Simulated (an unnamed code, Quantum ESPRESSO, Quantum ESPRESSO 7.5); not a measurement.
# Ag(111), 5 layers: capacitance across a vacuum gap

How does the Fermi level of Ag(111), 5 layers move as charge is added against a counter-electrode?

Calculated with Quantum ESPRESSO 7.5; plane-wave DFT, PBE, GBRV ultrasoft pseudopotentials (geometry by the unnamed code with PAW datasets; geometry under PBE).

**Measured values to reproduce.**

“Anisotropic work function of elemental crystals” (2019, arxiv:1902.07811) quotes from earlier work for Ag (clean (111) face): work function (clean (111) face) 4.53 eV.

**1. The starting structure**

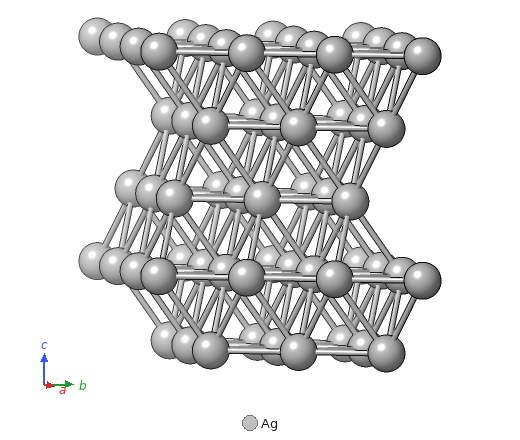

The cell as given, from the side, with the c axis up (silver light grey). 3×3×1 cells are drawn. Some periodic images of atoms are drawn too.

The cell holds 5 atoms: 5 Ag. Its edges and angles: a = 2.892 Å, b = 2.892 Å, c = 24.445 Å, α = 90.0°, β = 90.0°, γ = 60.0°. It derives from Ag. Vacuum lies along c.

**2. Geometry from the unnamed code**

The geometry comes first, from a plane-wave PAW code, so that the later runs on this slab share one structure.

File input.yaml:

```yaml
crystal:
  lattice:
    - [2.8920667351, 0.0, 0.0]
    - [1.4460333675, 2.504603262, 0.0]
    - [0.0, 0.0, 24.4454504039]
  atoms:
    - { symbol: Ag, position: [0.6666666667, 0.6666666667, 0.3068055559] }
    - { symbol: Ag, position: [0.0, 0.0, 0.4034027779] }
    - { symbol: Ag, position: [0.3333333333, 0.3333333333, 0.5] }
    - { symbol: Ag, position: [0.6666666667, 0.6666666667, 0.5965972221] }
    - { symbol: Ag, position: [0.0, 0.0, 0.6931944441] }
kpoints:
  mp_grid: { grid: [12, 12, 1] }
hamiltonian:
  xc: pbe
scf:
  occupations: { method: fermi_dirac, width: 0.1 }
  convergence: { dr2_threshold: 1.0e-08 }
efield:
  axis: 3
  dipole_correction: true
  ramp_position: 0.97
  ramp_width: 0.04
relax:
  f_tol: 0.01
  constraints: [{ sites: [0, 1, 2] }]
output:
  write_potential: true
  write_density: true
  volumetric_format: npy
```

Started as:

```bash
$ dft run input.yaml --threads 8 --pin off --max-ram 16384MiB --backend cpu --events-out ev --progress --plain --runs-dir out
```

Numbers of over 12 decimals in the logs are rounded to 6 here.

Log:

```text
Engine: dft, aarch64-unknown-linux-gnu
Pseudopotentials: kind: paw
Pseudopotential: Ag, paw, valence charge 19, recommended cutoff 420 eV (normal), Ag.paw
Functional definition: PBE
  parameter kappa = 0.804
  parameter beta = 0.066725
  exchange = pbe_x(kappa = kappa, mu = beta*pi^2/3)
  correlation = pbe_c(beta = beta)
Crystal: 5 atoms, lattice volume = 177.070 Å³
Basis set: ecut = 420 eV, 3441 PW (Γ), exchange–correlation on 40×40×360 points (8 copies of the dense FFT grid, shifted against one another)
Bands: 57, of which v1, the nominal top of the filled ones, is band 48 counted from 1 (47 counted from 0)
Symmetry: 6 space group operations
k-points: 19 of 144 (time reversal used)
Non-local potential: Ag, projectors of the file, l = 0: 3, l = 1: 2, l = 2: 2, l = 3: 1
PAW form: soft (Blöchl's): semilocal exchange-correlation on the pseudo side does not see the compensation charge
PAW one-centre angular grid: Ag, 590 points (default); XC on 64 Gauss nodes
Initial density: superposition of atomic densities (neutral atoms: chi_scale 0, normalization atom), corrected by the library's trained network
Initial wavefunctions: pseudopotential atomic-orbital guess
Functional: x = pbe(κ = 0.804, μ = 0.219515), c = pbe(β = 0.066725)
SCF iter   1: F=—  HF=-37952.057844 eV  |F-HF|=—  |Δ(HF+E_count)|=         —  Δρ=1.34e-3  dr2=2.93e-2  ethr=1.77e-3  p=0.000 e·Å  D=2.26e-4 V/Å  ΔV_dip=-0.01 eV  dr2_dipole=1.59e-5  V_vac-E_F(+/−)=4.43/4.44 eV  ⟨swp⟩=7.2  Hψ=4332  notcnv=0  defer=20
efield: sawtooth ramp at fractional position 0.9700 (set: `efield.ramp_position`, or a place that a band, a saddle search or an elastic batch's reference lends), width 0.0400; the density the first Hamiltonian is built on has a dipole p = 0.000 e·Å; the dipole correction subtracts the counter field D = 2.26e-4 V/Å, which shifts the + side's vacuum level by -0.01 eV against the − side's; the planar-averaged density in the ramp window peaks in size at 2.3e-5 e/Å³
preconditioner: auto → LDOS  [metal: Δε(μ)=0.091 eV  Ē_g=9.491 eV  σ=0.100 eV  W_gap=0.22  n_scr=18 (ndim 8)  ℏωp=20.7 eV  f_vac=0.484  D(μ)=1.75/eV (n_scr^D=10)  β→1.0]
SCF iter   2: F=—  HF=-37952.061556 eV  |F-HF|=—  |Δ(HF+E_count)|=   3.71e-3  Δρ=9.56e-4  dr2=1.86e-3  ethr=3.09e-5  p=-0.000 e·Å  D=-9.67e-6 V/Å  ΔV_dip=0.00 eV  dr2_dipole=1.79e-7  V_vac-E_F(+/−)=4.48/4.48 eV  ⟨swp⟩=2.5  Hψ=2198  notcnv=0  defer=28
SCF iter   3: F=—  HF=-37952.061395 eV  |F-HF|=—  |Δ(HF+E_count)|=   1.61e-4  Δρ=7.86e-4  dr2=1.17e-3  ethr=1.96e-6  p=0.000 e·Å  D=8.14e-6 V/Å  ΔV_dip=-0.00 eV  dr2_dipole=2.41e-8  V_vac-E_F(+/−)=4.48/4.48 eV  ⟨swp⟩=2.1  Hψ=2005  notcnv=0  defer=28
SCF iter   4: F=—  HF=-37952.061142 eV  |F-HF|=—  |Δ(HF+E_count)|=   2.53e-4  Δρ=1.96e-4  dr2=1.15e-4  ethr=1.23e-6  p=0.000 e·Å  D=6.96e-6 V/Å  ΔV_dip=-0.00 eV  dr2_dipole=2.48e-8  V_vac-E_F(+/−)=4.48/4.48 eV  ⟨swp⟩=2.1  Hψ=1547  notcnv=0  defer=28
SCF iter   5: F=—  HF=-37952.061120 eV  |F-HF|=—  |Δ(HF+E_count)|=   2.24e-5  Δρ=6.64e-5  dr2=8.12e-6  ethr=1.21e-7  p=0.000 e·Å  D=8.76e-7 V/Å  ΔV_dip=-0.00 eV  dr2_dipole=1.19e-11  V_vac-E_F(+/−)=4.48/4.48 eV  ⟨swp⟩=2.0  Hψ=1543  notcnv=0  defer=28
SCF iter   6: F=—  HF=-37952.061110 eV  |F-HF|=—  |Δ(HF+E_count)|=   1.04e-5  Δρ=1.06e-5  dr2=2.57e-7  ethr=8.55e-9  p=0.000 e·Å  D=8.18e-7 V/Å  ΔV_dip=-0.00 eV  dr2_dipole=6.62e-13  V_vac-E_F(+/−)=4.48/4.48 eV  ⟨swp⟩=2.1  Hψ=1812  notcnv=0  defer=28
SCF iter   7: F=—  HF=-37952.061110 eV  |F-HF|=—  |Δ(HF+E_count)|=   6.62e-9  Δρ=2.94e-6  dr2=4.75e-8  ethr=2.70e-10  p=0.000 e·Å  D=9.07e-7 V/Å  ΔV_dip=-0.00 eV  dr2_dipole=7.65e-12  V_vac-E_F(+/−)=4.48/4.48 eV  ⟨swp⟩=2.4  Hψ=1882  notcnv=0  defer=28
SCF iter   8: F=-37952.061110 eV  HF=-37952.061110 eV  |F-HF|=1.46e-9  |Δ(HF+E_count)|=   9.44e-9  Δρ=1.49e-6  dr2=3.39e-9  ethr=1.05e-11  p=0.000 e·Å  D=8.98e-7 V/Å  ΔV_dip=-0.00 eV  dr2_dipole=8.74e-13  V_vac-E_F(+/−)=4.48/4.48 eV  ⟨swp⟩=8.9  Hψ=6550  notcnv=0
SCF 1 converged in 8 iterations: F = -37952.061110 eV  dr2 = 3.39e-9
  greatest PAW one-centre occupation: 1.000 electrons in one spin orbital (limit 2), on the Ag atom at site 2 (counted from 0), in its partial waves of l = 0
relax step   1: F+E_penalty+E_count = -37952.06110960 eV  Δ(F+E_penalty+E_count) = +0.000e0 eV  max|allowed force component| = 1.719e-1 eV/Å  Δτ_max = 0.0000 Å  (8 SCF iters, accepted)
Initial density: handed on by an earlier stage of this run
Initial wavefunctions: those handed on with the density
iter 1 solved again at ethr=2.60e-5 eV; its pass at ethr=3.10e-3 eV (dr2=2.47e-2 eV) is discarded
SCF iter   1: F=—  HF=-37952.073822 eV  |F-HF|=—  |Δ(HF+E_count)|=         —  Δρ=3.40e-3  dr2=1.92e-2  ethr=2.60e-5  p=0.000 e·Å  D=1.49e-6 V/Å  ΔV_dip=-0.00 eV  dr2_dipole=1.06e-4  V_vac-E_F(+/−)=4.49/4.49 eV  ⟨swp⟩=2.0  Hψ=4217  notcnv=0  defer=47
efield: sawtooth ramp at fractional position 0.9700 (set: `efield.ramp_position`, or a place that a band, a saddle search or an elastic batch's reference lends), width 0.0400; the density the first Hamiltonian is built on has a dipole p = 0.000 e·Å; the dipole correction subtracts the counter field D = 1.49e-6 V/Å, which shifts the + side's vacuum level by -0.00 eV against the − side's; the planar-averaged density in the ramp window peaks in size at 1.4e-6 e/Å³
preconditioner: auto → LDOS  [metal: Δε(μ)=0.148 eV  Ē_g=9.379 eV  σ=0.100 eV  W_gap=0.35  n_scr=18 (ndim 8)  ℏωp=20.7 eV  f_vac=0.479  D(μ)=1.83/eV (n_scr^D=10)  β→1.0]
SCF iter   2: F=—  HF=-37952.073005 eV  |F-HF|=—  |Δ(HF+E_count)|=   8.17e-4  Δρ=2.76e-3  dr2=2.80e-2  ethr=2.02e-5  p=0.001 e·Å  D=1.03e-3 V/Å  ΔV_dip=-0.03 eV  dr2_dipole=4.94e-3  V_vac-E_F(+/−)=4.46/4.48 eV  ⟨swp⟩=2.0  Hψ=1916  notcnv=0  defer=47
SCF iter   3: F=—  HF=-37952.067761 eV  |F-HF|=—  |Δ(HF+E_count)|=   5.24e-3  Δρ=4.82e-4  dr2=1.69e-3  ethr=2.02e-5  p=-0.001 e·Å  D=-1.04e-3 V/Å  ΔV_dip=0.03 eV  dr2_dipole=6.38e-4  V_vac-E_F(+/−)=4.51/4.48 eV  ⟨swp⟩=2.1  Hψ=1689  notcnv=0  defer=47
SCF iter   4: F=—  HF=-37952.067893 eV  |F-HF|=—  |Δ(HF+E_count)|=   1.31e-4  Δρ=6.38e-4  dr2=7.44e-4  ethr=1.78e-6  p=-0.001 e·Å  D=-1.47e-3 V/Å  ΔV_dip=0.04 eV  dr2_dipole=8.53e-6  V_vac-E_F(+/−)=4.52/4.48 eV  ⟨swp⟩=2.0  Hψ=1930  notcnv=0  defer=47
SCF iter   5: F=—  HF=-37952.067699 eV  |F-HF|=—  |Δ(HF+E_count)|=   1.94e-4  Δρ=8.14e-5  dr2=1.38e-5  ethr=7.84e-7  p=-0.002 e·Å  D=-1.92e-3 V/Å  ΔV_dip=0.05 eV  dr2_dipole=3.47e-6  V_vac-E_F(+/−)=4.53/4.48 eV  ⟨swp⟩=2.0  Hψ=1911  notcnv=0  defer=47
SCF iter   6: F=—  HF=-37952.067689 eV  |F-HF|=—  |Δ(HF+E_count)|=   1.00e-5  Δρ=1.87e-5  dr2=6.36e-7  ethr=1.45e-8  p=-0.002 e·Å  D=-1.97e-3 V/Å  ΔV_dip=0.05 eV  dr2_dipole=1.55e-7  V_vac-E_F(+/−)=4.53/4.48 eV  ⟨swp⟩=2.4  Hψ=1906  notcnv=0  defer=47
SCF iter   7: F=—  HF=-37952.067707 eV  |F-HF|=—  |Δ(HF+E_count)|=   1.80e-5  Δρ=4.97e-6  dr2=4.18e-8  ethr=6.70e-10  p=-0.002 e·Å  D=-1.99e-3 V/Å  ΔV_dip=0.05 eV  dr2_dipole=7.60e-9  V_vac-E_F(+/−)=4.53/4.48 eV  ⟨swp⟩=2.2  Hψ=1613  notcnv=0  defer=48
SCF iter   8: F=-37952.067707 eV  HF=-37952.067707 eV  |F-HF|=5.28e-9  |Δ(HF+E_count)|=   6.07e-8  Δρ=1.53e-6  dr2=5.38e-9  ethr=1.05e-11  p=-0.002 e·Å  D=-2.00e-3 V/Å  ΔV_dip=0.05 eV  dr2_dipole=5.36e-11  V_vac-E_F(+/−)=4.53/4.48 eV  ⟨swp⟩=8.9  Hψ=6602  notcnv=0
SCF 2 converged in 8 iterations: F = -37952.067707 eV  dr2 = 5.38e-9
relax step   2: F+E_penalty+E_count = -37952.06770687 eV  Δ(F+E_penalty+E_count) = -6.597e-3 eV  max|allowed force component| = 5.078e-2 eV/Å  Δτ_max = 0.1570 Å  (8 SCF iters, accepted)
SCF iter   1: F=—  HF=-37952.069886 eV  |F-HF|=—  |Δ(HF+E_count)|=         —  Δρ=1.14e-3  dr2=2.35e-3  ethr=2.14e-5  p=-0.002 e·Å  D=-2.00e-3 V/Å  ΔV_dip=0.05 eV  dr2_dipole=1.05e-4  V_vac-E_F(+/−)=4.53/4.48 eV  ⟨swp⟩=4.2  Hψ=2499  notcnv=0  defer=50
efield: sawtooth ramp at fractional position 0.9700 (set: `efield.ramp_position`, or a place that a band, a saddle search or an elastic batch's reference lends), width 0.0400; the density the first Hamiltonian is built on has a dipole p = -0.002 e·Å; the dipole correction subtracts the counter field D = -2.00e-3 V/Å, which shifts the + side's vacuum level by +0.05 eV against the − side's; the planar-averaged density in the ramp window peaks in size at 1.0e-6 e/Å³
preconditioner: auto → LDOS  [metal: Δε(μ)=0.120 eV  Ē_g=9.405 eV  σ=0.100 eV  W_gap=0.29  n_scr=18 (ndim 8)  ℏωp=20.7 eV  f_vac=0.480  D(μ)=1.82/eV (n_scr^D=10)  β→1.0]
SCF iter   2: F=—  HF=-37952.069816 eV  |F-HF|=—  |Δ(HF+E_count)|=   7.01e-5  Δρ=1.03e-3  dr2=3.26e-3  ethr=2.48e-6  p=-0.002 e·Å  D=-2.50e-3 V/Å  ΔV_dip=0.06 eV  dr2_dipole=2.03e-4  V_vac-E_F(+/−)=4.54/4.48 eV  ⟨swp⟩=2.5  Hψ=2221  notcnv=0  defer=50
SCF iter   3: F=—  HF=-37952.069142 eV  |F-HF|=—  |Δ(HF+E_count)|=   6.74e-4  Δρ=1.94e-4  dr2=1.25e-4  ethr=2.48e-6  p=-0.002 e·Å  D=-1.71e-3 V/Å  ΔV_dip=0.04 eV  dr2_dipole=1.36e-5  V_vac-E_F(+/−)=4.52/4.48 eV  ⟨swp⟩=2.0  Hψ=1700  notcnv=0  defer=50
SCF iter   4: F=—  HF=-37952.069146 eV  |F-HF|=—  |Δ(HF+E_count)|=   4.29e-6  Δρ=2.07e-4  dr2=6.68e-5  ethr=1.32e-7  p=-0.002 e·Å  D=-1.63e-3 V/Å  ΔV_dip=0.04 eV  dr2_dipole=1.30e-6  V_vac-E_F(+/−)=4.52/4.48 eV  ⟨swp⟩=2.4  Hψ=1884  notcnv=0  defer=50
SCF iter   5: F=—  HF=-37952.069135 eV  |F-HF|=—  |Δ(HF+E_count)|=   1.11e-5  Δρ=1.76e-5  dr2=1.79e-6  ethr=7.03e-8  p=-0.001 e·Å  D=-1.52e-3 V/Å  ΔV_dip=0.04 eV  dr2_dipole=9.37e-7  V_vac-E_F(+/−)=4.52/4.48 eV  ⟨swp⟩=2.0  Hψ=1859  notcnv=0  defer=50
SCF iter   6: F=—  HF=-37952.069132 eV  |F-HF|=—  |Δ(HF+E_count)|=   3.40e-6  Δρ=6.64e-6  dr2=1.38e-7  ethr=1.89e-9  p=-0.001 e·Å  D=-1.49e-3 V/Å  ΔV_dip=0.04 eV  dr2_dipole=8.40e-8  V_vac-E_F(+/−)=4.52/4.48 eV  ⟨swp⟩=2.0  Hψ=1531  notcnv=0  defer=50
SCF iter   7: F=—  HF=-37952.069132 eV  |F-HF|=—  |Δ(HF+E_count)|=   7.87e-8  Δρ=2.24e-6  dr2=1.54e-8  ethr=1.45e-10  p=-0.001 e·Å  D=-1.47e-3 V/Å  ΔV_dip=0.04 eV  dr2_dipole=2.12e-10  V_vac-E_F(+/−)=4.52/4.48 eV  ⟨swp⟩=2.0  Hψ=1553  notcnv=0  defer=50
SCF iter   8: F=-37952.069132 eV  HF=-37952.069132 eV  |F-HF|=7.86e-10  |Δ(HF+E_count)|=   1.46e-9  Δρ=6.25e-7  dr2=6.36e-10  ethr=1.05e-11  p=-0.001 e·Å  D=-1.47e-3 V/Å  ΔV_dip=0.04 eV  dr2_dipole=2.91e-12  V_vac-E_F(+/−)=4.52/4.48 eV  ⟨swp⟩=8.2  Hψ=6338  notcnv=0
SCF 3 converged in 8 iterations: F = -37952.069132 eV  dr2 = 6.36e-10
relax step   3: F+E_penalty+E_count = -37952.06913192 eV  Δ(F+E_penalty+E_count) = -1.425e-3 eV  max|allowed force component| = 7.291e-3 eV/Å  Δτ_max = 0.0489 Å  (8 SCF iters, accepted)
NSCF: frozen V_eff on 19 k-points
the band table was solved once a step of the walk had ended and its energy, with any forces and stress, was formed, with the checks that follow a solve (5371 applications of the Hamiltonian). They found nothing against the state; the energy, forces and stress were not computed again (output.eigenvalues in the input reference)
WARN: The output density's exchange-correlation potential varies sharply where the density is thin. Do not read a vacuum level from v_tot or v_xc, or from such a field of the output density. On a cell that repeats whose density bears no net charge and no dipole along the vacuum's axis use v_es (v_loc + v_h of the components); under efield.dipole_correction with no amplitude use v_es + v_field, which holds any externa [...]
SCF converged after 8 iterations
Free energy (F): -37952.069132 eV
Harris-Foulkes:  -37952.069132 eV  (|F-HF|=7.86e-10)
Internal energy: -37952.009152 eV  (E = F + TS)
E sigma→0 (E₀):  -37952.039142 eV
Entropy (-TS):   -0.059980 eV (-11.996 meV/atom)
Fermi energy:    6.043343 eV
Dipole field:    D = -0.001476 V/Å  (p = -0.001444 e·Å, saw-weighted, corrected)
Work function:   Φ+ = 4.5162 eV   Φ− = 4.4801 eV
Levels:          The Fermi level and band energies are counted from a zero that moves with the ramp; work functions are not
--- Per-component energies (eV) ---
  E_band       = -2231.447304
  E_kinetic    = 2636.538246
  E_local      = -134950.400664  (includes V_loc(G=0)·N_el)
  E_nonlocal   = 400.644085
  E_hartree    = 66456.939083
  E_xc         = -923.271716
  E_vxc        = -1172.924349  (∫ρ·V_xc dr)
  E_paw        = -19510.949849  (= ΣΔE_a)
  E_vpaw       = -2059.225484  (= ΣTr[D̂ρ^β])
  E_aug_tail   = 0.001632  (compensation charges beyond the density's cutoff)
  E_efield     = 0.000001  (sawtooth field / dipole correction)
  E_vefield    = 0.038438  (∫n·V_field dr)
  E_ewald      = 47938.490030
  E_smearing   = -0.059980  (= −TS)
  E_closure    = -0.000000  (closes the sum)
  Σ components = -37952.069132   (vs F -37952.069132, Δ=0.00e0)
--- Forces (eV/Å), atoms counted from 1 ---
  atom   1  Ag     0.00000000    -0.00000000    -0.17329658
  atom   2  Ag    -0.00000000     0.00000000     0.05145531
  atom   3  Ag    -0.00000000    -0.00000000     0.11747494
  atom   4  Ag    -0.00000000    -0.00000000     0.00729129
  atom   5  Ag    -0.00000000     0.00000000    -0.00293219
  max |Σ_I F_I| component: 7.23e-6 eV/Å
--- Band table (eV; the first three rows and the last of 19) ---
  k-point 0: bands = [... 44 lower, 2.8901, 2.8901, 3.0674, 3.0674, 3.2828, 5.3245, 6.1974, 9.9664, ... 5 higher]
  k-point 1: bands = [... 44 lower, 2.7463, 2.8864, 2.8910, 3.0740, 3.7907, 5.6153, 6.6070, 10.1013, ... 5 higher]
  k-point 2: bands = [... 44 lower, 2.6434, 2.8907, 3.0900, 3.1884, 4.4844, 6.3147, 7.6065, 10.5034, ... 5 higher]
  k-point 18: bands = [... 44 lower, 3.0099, 9.4232, 9.4418, 9.5567, 10.0018, 10.1883, 10.2100, 11.0740, ... 5 higher]
--- Relaxed structure (3 steps of the walk, 3 accepted, 0 SCFs on fresh bases) ---
  F+E_penalty+E_count = -37952.06913192 eV   max|allowed force component| = 7.291e-3 eV/Å
  atoms:
    - { symbol: Ag, position: [0.666667, 0.666667, 0.3068055559] }
    - { symbol: Ag, position: [0.0, 0.0, 0.4034027779] }
    - { symbol: Ag, position: [0.333333, 0.333333, 0.5] }
    - { symbol: Ag, position: [0.666667, 0.666667, 0.598253] }
    - { symbol: Ag, position: [-5.847597602140395e-19, -2.140369273492209e-19, 0.697617] }
```

Run time: 6.7 s. Hardware: 8 threads of Arm Neoverse V2, shared host; peak memory 0.73 GiB; 50 s of CPU time.

Step by step:

```
step  energy less that of the first step (eV)  largest force component (eV/Å)
   1                                   0.0000                          0.1719
   2                                  -0.0066                          0.0508
   3                                  -0.0080                          0.0073
```

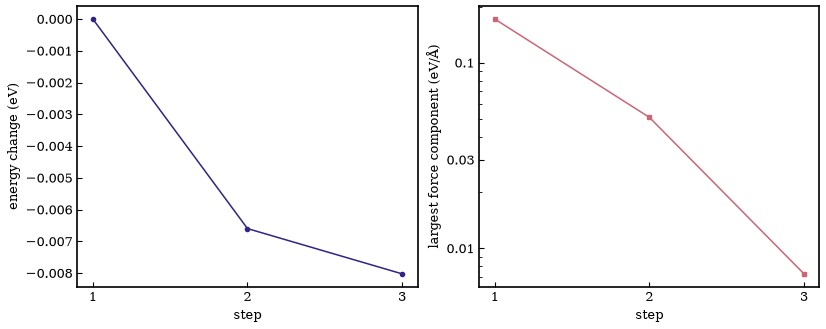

Energy and largest force along the relaxation.

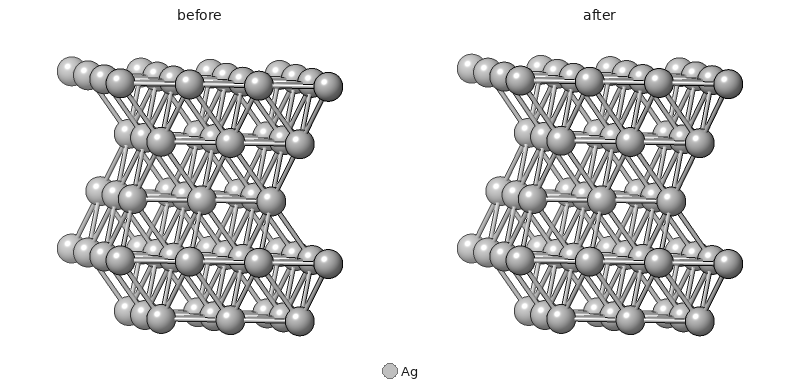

Before and after, at one scale.

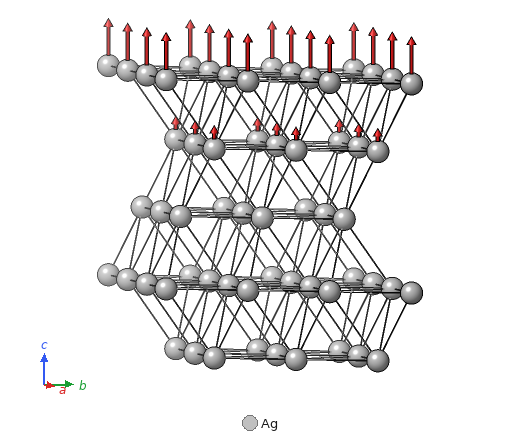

Displacements in the relaxation, exaggerated; the longest in the cell stands for 0.11 Å. 3×3×1 cells are drawn. Some periodic images of atoms are drawn too.

The atoms that moved most (Å):

```
atom     dx     dy     dz  length
 Ag5  0.000  0.000  0.108   0.108
 Ag4  0.000  0.000  0.040   0.040
```

Final coordinates:

```xyz
5
Lattice="2.8921 0.0000 0.0000 1.4460 2.5046 0.0000 0.0000 0.0000 24.4455" Properties=species:S:1:pos:R:3
Ag    2.8921    1.6697    7.5000
Ag    0.0000    0.0000    9.8614
Ag    1.4460    0.8349   12.2227
Ag    2.8921    1.6697   14.6246
Ag    0.0000    0.0000   17.0536
```

The relaxation lowers the energy by 2 meV an atom. Held were the atoms numbered 1, 2 and 3; the forces quoted are those on the free ones.

This step gave:

| Quantity | Value |
| --- | --- |
| free energy | -37952.0691 eV |
| energy at zero smearing | -37952.0391 eV |
| smearing term TS | 0.05998 eV |
| Fermi energy | 6.043 eV |
| symmetry operations | 6 |
| work function of the upper face | 4.516 eV |
| work function of the lower face | 4.480 eV |
| dipole along the normal | -0.001444 e·Å |

(Part 1 of 5 ends here.)

[Logs are printed without paths, hosts, clocks, repeated set-up lines and the standing remarks that a program may print on its own settings, such as how far it seeks lower states.]

[Hosts, paths, dates, database ids (printed as entryN), source tags and the programs' standing remarks are cut or masked in the printed files.]

[Maps of the electrostatic potential energy from the unnamed code leave out the sawtooth potential of an applied field or a dipole correction, so their vacuum need not be flat; planar profiles and work functions include it.]
